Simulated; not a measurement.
# GeH₄Se₃: a spread of methods and bases

Aim: run GeH₄Se₃ under a spread of inputs, and see what each costs and gives.

Computed with an electronic-structure code, Gaussian basis. Level: the settings change from run to run.

### 1 The relaxed structure

The structure was relaxed beforehand with PBE0-D4 in a triple-zeta def2 set.

SMILES `[SeH][GeH]([SeH])[SeH]`, 8 atoms, charge 0, spin multiplicity 1.

Atoms are counted from 1 here; the program's logs count them from 0.

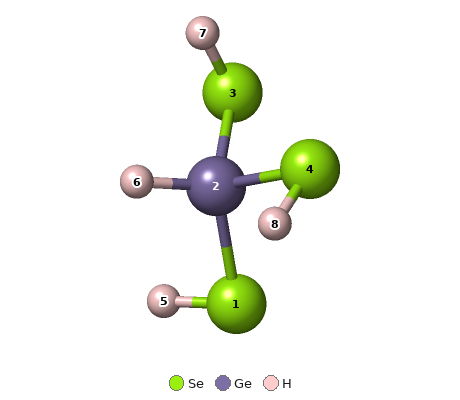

The geometry (selenium green, germanium purple, hydrogen pink); atoms are numbered from 1 in the order of the file.

### 2 wB97X-V/cc-pVTZ

This run has high accuracy, the search for lower states set to off.

The input, in.yaml:

```yaml
crystal:
  periodic: [false, false, false]
  atoms:
    - {symbol: Se, position_ang: [-1.520923, 1.023689, -1.400313]}
    - {symbol: Ge, position_ang: [0.005701, 0.038663, 0.090087]}
    - {symbol: Se, position_ang: [2.155884, 0.261175, -0.831593]}
    - {symbol: Se, position_ang: [-0.489661, -2.255105, 0.214800]}
    - {symbol: H, position_ang: [-1.097423, 2.385244, -1.038603]}
    - {symbol: H, position_ang: [-0.071998, 0.697743, 1.478158]}
    - {symbol: H, position_ang: [2.806170, -0.189959, 0.408404]}
    - {symbol: H, position_ang: [-1.695651, -2.018549, 1.023260]}
basis:
  gaussian: {orbitals: cc-pVTZ}
hamiltonian: {xc: {name: wB97X-V}}
accuracy: high
scf: {lower_state_search: off}
```

Command:

```
> dft run in.yaml --threads 4 --pin off --events-out ev --progress --plain --max-ram 11315MiB
```

Output:

```text
Functional definition: wB97X-V
  name "wB97X-V"
  cite "Mardirossian & Head-Gordon, Phys. Chem. Chem. Phys. 16, 9904 (2014) doi:10.1039/C3CP54374A"
  cite "Becke, J. Chem. Phys. 107, 8554 (1997) doi:10.1063/1.475007"
  cite "Vydrov & Van Voorhis, J. Chem. Phys. 133, 244103 (2010) doi:10.1063/1.3521275"
  parameter omega = 0.3/bohr
  parameter cx = 0.167
  parameter cx1 = 0.603
  parameter cx2 = 1.194
  parameter css0 = 0.556
  parameter css1 = -0.257
  parameter cos0 = 1.219
  parameter cos1 = -1.850
  parameter b = 6.0
  parameter c = 0.01
  exchange = spin_sum(e_x_unif_sr(omega)*poly(b97_u_x, 1 - cx, cx1, cx2)) + cx*exact_x_sr(omega) + exact_x_lr(omega)
  correlation = spin_sum(e_c_pw_same_spin*poly(b97_u_same, css0, css1))
      + integral(e_c_pw_opposite_spin*poly(b97_u_opposite, cos0, cos1)) + vv10(b, c)
these checks for a lower state are left out or cut short: stability, starts, cluster_reference, orbital_swaps, neighbouring_geometries, increment
3691 factors; integrals over basis functions are off by at most 4.3e-9 eV
555 factors; integrals over basis functions are off by at most 2.0e-9 eV
mean field evaluation 1: about -252614.7952 eV, gradient 2.2e1 eV
mean field evaluation 2: about -252615.4652 eV, gradient 1.8e1 eV
mean field evaluation 4: about -252616.0269 eV, gradient 7.0e-1 eV
mean field evaluation 8: about -252616.1025 eV, gradient 6.4e-2 eV
mean field evaluation 16: about -252616.1025 eV, gradient 2.3e-4 eV
mean field -252616.10249778 eV, -9283.4705374494 hartree, gradient 5.9e-8 eV, S^2 0.000000; 0 other end points of the search recorded, 0 dependent functions left out
reference -252616.10249760 eV, -9283.4705374427 hartree; 69, 69 occupied and 159, 159 virtual orbitals, 3691 factors
Total energy: -252616.10249760 eV, -9283.4705374427 hartree
Checks for a lower state left out: stability, starts, cluster_reference, orbital_swaps, neighbouring_geometries, increment
```

It took 55 s on 4 threads of Arm Neoverse V1, shared host; peak memory 1.8 GiB.

### 3 PBE0/cc-pVTZ

Set apart from the defaults: high accuracy.

in.yaml: that of step 2 with these lines changed.

```diff
@@ -13,4 +13,4 @@
   gaussian: {orbitals: cc-pVTZ}
-hamiltonian: {xc: {name: wB97X-V}}
+hamiltonian: {xc: {name: PBE0}}
 accuracy: high
-scf: {lower_state_search: off}
+output: {forces: true}
```

The command is unchanged.

Output:

```text
Functional definition: PBE0
  name "PBE0"
  cite "Adamo & Barone, J. Chem. Phys. 110, 6158 (1999) doi:10.1063/1.478522"
  cite "Perdew, Burke & Ernzerhof, Phys. Rev. Lett. 77, 3865 (1996) doi:10.1103/PhysRevLett.77.3865"
  parent pbe
  parameter a = 0.25
  parameter kappa = 0.804
  parameter beta = 0.06672455060314922
  exchange = (1 - a)*pbe_x(kappa = kappa, mu = beta*pi^2/3) + a*exact_x
  correlation = pbe_c(beta = beta)
3691 factors; integrals over basis functions are off by at most 4.3e-9 eV
mean field evaluation 1: about -252608.3746 eV, gradient 1.8e1 eV
mean field evaluation 2: about -252608.6129 eV, gradient 1.6e1 eV
mean field evaluation 4: about -252608.9901 eV, gradient 1.0e0 eV
mean field evaluation 8: about -252609.0868 eV, gradient 1.1e-1 eV
mean field evaluation 16: about -252609.0868 eV, gradient 2.9e-5 eV
mean field -252609.08684179 eV, -9283.2127168470 hartree, gradient 2.7e-8 eV, S^2 0.000000; 0 other end points of the search recorded, 0 dependent functions left out
the calculation of the forces begins
reference -252609.08684456 eV, -9283.2127169489 hartree; 69, 69 occupied and 159, 159 virtual orbitals, 3691 factors
Total energy: -252609.08684456 eV, -9283.2127169489 hartree
Atom 0 at    -1.520923     1.023689    -1.400313 Å, force    -0.042332     0.026870    -0.032515 eV/Å
Atom 1 at     0.005701     0.038663     0.090087 Å, force    -0.002218     0.020826     0.043605 eV/Å
Atom 2 at     2.155884     0.261175    -0.831593 Å, force     0.054977     0.011152    -0.019190 eV/Å
Atom 3 at    -0.489661    -2.255105     0.214800 Å, force    -0.010371    -0.057913     0.009827 eV/Å
Atom 4 at    -1.097423     2.385244    -1.038603 Å, force    -0.000071     0.006026     0.001155 eV/Å
Atom 5 at    -0.071998     0.697743     1.478158 Å, force     0.000588    -0.005472    -0.011296 eV/Å
Atom 6 at     2.806170    -0.189959     0.408404 Å, force     0.004247    -0.000993     0.004461 eV/Å
Atom 7 at    -1.695651    -2.018549     1.023260 Å, force    -0.004820    -0.000496     0.003953 eV/Å
Dipole moment:    -0.017816     0.153673     0.323245 e Å
```

Wall time 44 s (4 threads of Arm Neoverse V1, shared host); peak memory 1.8 GiB.

Largest force 0.060 eV/Å, dipole 1.72 D.

### 4 r2SCANh/6-31G

Set apart from the defaults: high accuracy, the search for lower states set to light.

in.yaml: that of step 3 with these lines changed.

```diff
@@ -12,5 +12,6 @@
 basis:
-  gaussian: {orbitals: cc-pVTZ}
-hamiltonian: {xc: {name: PBE0}}
+  gaussian: {orbitals: 6-31G}
+hamiltonian: {xc: {name: r2SCANh}}
 accuracy: high
+scf: {lower_state_search: light}
 output: {forces: true}
```

The command is unchanged.

Output:

```text
Functional definition: r2SCANh
  name "r2SCANh"
  cite "Bursch, Neugebauer, Ehlert & Grimme, J. Chem. Phys. 156, 134105 (2022) doi:10.1063/5.0086040"
  cite "Furness, Kaplan, Ning, Perdew & Sun, J. Phys. Chem. Lett. 11, 8208 (2020) doi:10.1021/acs.jpclett.0c02405"
  cite "Furness, Kaplan, Ning, Perdew & Sun, J. Phys. Chem. Lett. 11, 9248 (2020) doi:10.1021/acs.jpclett.0c03077"
  parent r2scan
  parameter a = 0.1
  parameter k0 = 0.174
  parameter k1 = 0.065
  parameter a1 = 4.9479
  exchange = (1 - a)*r2scan_x(k0 = k0, k1 = k1, a1 = a1) + a*exact_x
  correlation = r2scan_c
2202 factors; integrals over basis functions are off by at most 7.7e-9 eV
mean field evaluation 1: about -252590.4807 eV, gradient 1.7e1 eV
mean field evaluation 2: about -252590.0259 eV, gradient 2.3e1 eV
mean field evaluation 4: about -252591.3843 eV, gradient 4.7e-1 eV
mean field evaluation 8: about -252591.4064 eV, gradient 4.4e-2 eV
mean field evaluation 16: about -252591.4064 eV, gradient 2.7e-6 eV
mean field -252591.40638328 eV, -9282.5629719810 hartree, gradient 2.7e-8 eV, S^2 0.000000; 0 other end points of the search recorded, 0 dependent functions left out
the calculation of the forces begins
reference -252591.40638403 eV, -9282.5629720085 hartree; 69, 69 occupied and 55, 55 virtual orbitals, 2202 factors
Total energy: -252591.40638403 eV, -9282.5629720085 hartree
Atom 0 at    -1.520923     1.023689    -1.400313 Å, force    -0.480421     0.025150    -0.396048 eV/Å
Atom 1 at     0.005701     0.038663     0.090087 Å, force    -0.019967     0.167799     0.353766 eV/Å
Atom 2 at     2.155884     0.261175    -0.831593 Å, force     0.430787     0.172313    -0.415170 eV/Å
Atom 3 at    -0.489661    -2.255105     0.214800 Å, force     0.098059    -0.612093    -0.061312 eV/Å
Atom 4 at    -1.097423     2.385244    -1.038603 Å, force     0.022347     0.387642     0.023218 eV/Å
Atom 5 at    -0.071998     0.697743     1.478158 Å, force    -0.000737     0.006684     0.014360 eV/Å
Atom 6 at     2.806170    -0.189959     0.408404 Å, force     0.269150    -0.091807     0.265635 eV/Å
Atom 7 at    -1.695651    -2.018549     1.023260 Å, force    -0.319218    -0.055688     0.215550 eV/Å
Dipole moment:    -0.029268     0.251950     0.529882 e Å
```

It took 19 s on 4 threads of Arm Neoverse V1, shared host; peak memory 0.81 GiB.

Largest force 0.623 eV/Å, dipole 2.82 D.

### 5 revPBE/STO-3G

Options: multiplicity 3, D3(BJ) with three-body dispersion, the search for lower states set to full.

in.yaml: that of step 4 with these lines changed.

```diff
@@ -12,6 +12,6 @@
 basis:
-  gaussian: {orbitals: 6-31G}
-hamiltonian: {xc: {name: r2SCANh}}
-accuracy: high
-scf: {lower_state_search: light}
+  gaussian: {orbitals: STO-3G}
+magnetization: {spin_polarized: true, initial_magnetization: 2}
+hamiltonian: {xc: {name: revPBE}, dispersion: d3bjatm}
+scf: {lower_state_search: full}
 output: {forces: true}
```

Launched as before.

Output:

```text
Functional definition: revPBE
  name "revPBE"
  cite "Zhang & Yang, Phys. Rev. Lett. 80, 890 (1998) doi:10.1103/PhysRevLett.80.890"
  cite "Perdew, Burke & Ernzerhof, Phys. Rev. Lett. 77, 3865 (1996) doi:10.1103/PhysRevLett.77.3865"
  parameter kappa = 1.245
  parameter beta = 0.06672455060314922
  exchange = pbe_x(kappa = kappa, mu = beta*pi^2/3)
  correlation = pbe_c(beta = beta)
776 factors; integrals over basis functions are off by at most 1.9e-5 eV
mean field evaluation 1: about -249280.6266 eV, gradient 4.2e2 eV
mean field evaluation 2: about -249280.5908 eV, gradient 4.2e2 eV
mean field evaluation 4: about -248229.4774 eV, gradient 1.8e2 eV
mean field evaluation 8: about -249620.3464 eV, gradient 5.4e1 eV
mean field evaluation 16: about -249777.0456 eV, gradient 9.0e-1 eV
mean field evaluation 32: about -249776.7167 eV, gradient 2.3e0 eV
mean field evaluation 64: about -249776.6865 eV, gradient 2.2e0 eV
mean field evaluation 96: about -249776.8372 eV, gradient 4.8e-1 eV
mean field evaluation 128: about -249776.9419 eV, gradient 3.1e-6 eV
mean field evaluation 160: about -249715.2657 eV, gradient 1.4e2 eV
mean field evaluation 192: about -249773.4345 eV, gradient 1.7e1 eV
mean field evaluation 224: about -249408.7142 eV, gradient 1.8e2 eV
mean field evaluation 256: about -249768.3745 eV, gradient 2.4e1 eV
mean field evaluation 288: about -249769.1602 eV, gradient 2.3e1 eV
mean field -249777.07149474 eV, -9179.1380724517 hartree, gradient 6.2e-6 eV, S^2 2.001281; 14 other end points of the search recorded, 0 dependent functions left out
the calculation of the forces begins
reference -249777.07152629 eV, -9179.1380736114 hartree; 70, 68 occupied and 6, 8 virtual orbitals, 776 factors
Total energy: -249777.69148219 eV, -9179.1608565704 hartree
Atom 0 at    -1.520923     1.023689    -1.400313 Å, force    -2.133845     1.358879    -1.471325 eV/Å
Atom 1 at     0.005701     0.038663     0.090087 Å, force    -0.098064     0.816908     1.723061 eV/Å
Atom 2 at     2.155884     0.261175    -0.831593 Å, force     2.724997     0.641033    -0.858549 eV/Å
Atom 3 at    -0.489661    -2.255105     0.214800 Å, force    -0.493385    -2.814614     0.605854 eV/Å
Atom 4 at    -1.097423     2.385244    -1.038603 Å, force     0.117355     0.115242     0.090007 eV/Å
Atom 5 at    -0.071998     0.697743     1.478158 Å, force     0.018154    -0.161399    -0.336756 eV/Å
Atom 6 at     2.806170    -0.189959     0.408404 Å, force    -0.010453    -0.072454     0.172091 eV/Å
Atom 7 at    -1.695651    -2.018549     1.023260 Å, force    -0.124760     0.116404     0.075617 eV/Å
Dipole moment:    -0.027880     0.239275     0.502798 e Å
```

It took 21 s on 4 threads of Arm Neoverse V1, shared host; peak memory 0.48 GiB.

Largest force 2.928 eV/Å, dipole 2.68 D, ⟨S²⟩ 2.001.

(Part 1 of 2 ends here.)
